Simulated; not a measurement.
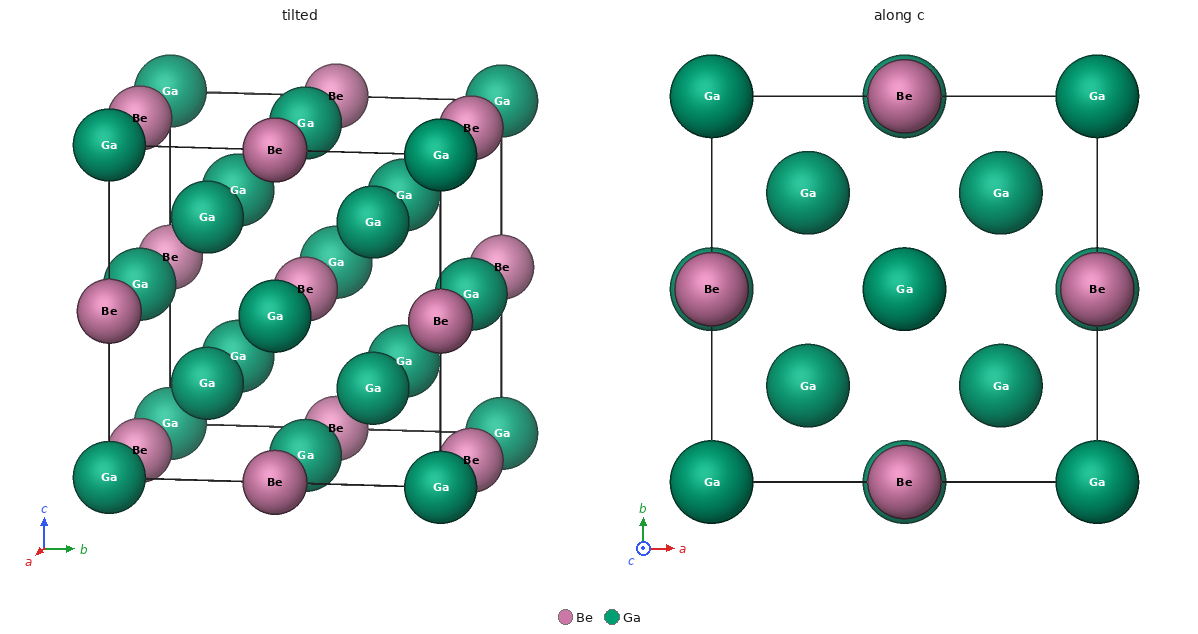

Structure drawing (spheres-only), viewed slightly off an axis and along the c axis. Thin lines show the conventional unit cell, with boundary atoms drawn in all their periodic places.

The stoichiometry is BeGa3. It is face-centred cubic, space group Fm-3m (No. 225). Prototype: D0₃ (BiF₃ or Fe₃Al type). It has 16 atoms to the cell (4 Be, 12 Ga).

It goes back to a structure listed in the Materials Project, with elements exchanged, so it need not be a known form of the compound. The cell was then strained or its atoms displaced on purpose. It was run through an electronic-structure code as a DFT input.

At this level of theory the cell isn't at rest (stretched, at -7 GPa), so its distances can differ from those at equilibrium, the more so the softer the solid.

Run time: the PBEsol single point behind this (4 atoms in its input) took 19 s of wall time on one thread (processor not recorded). The program was a development build.
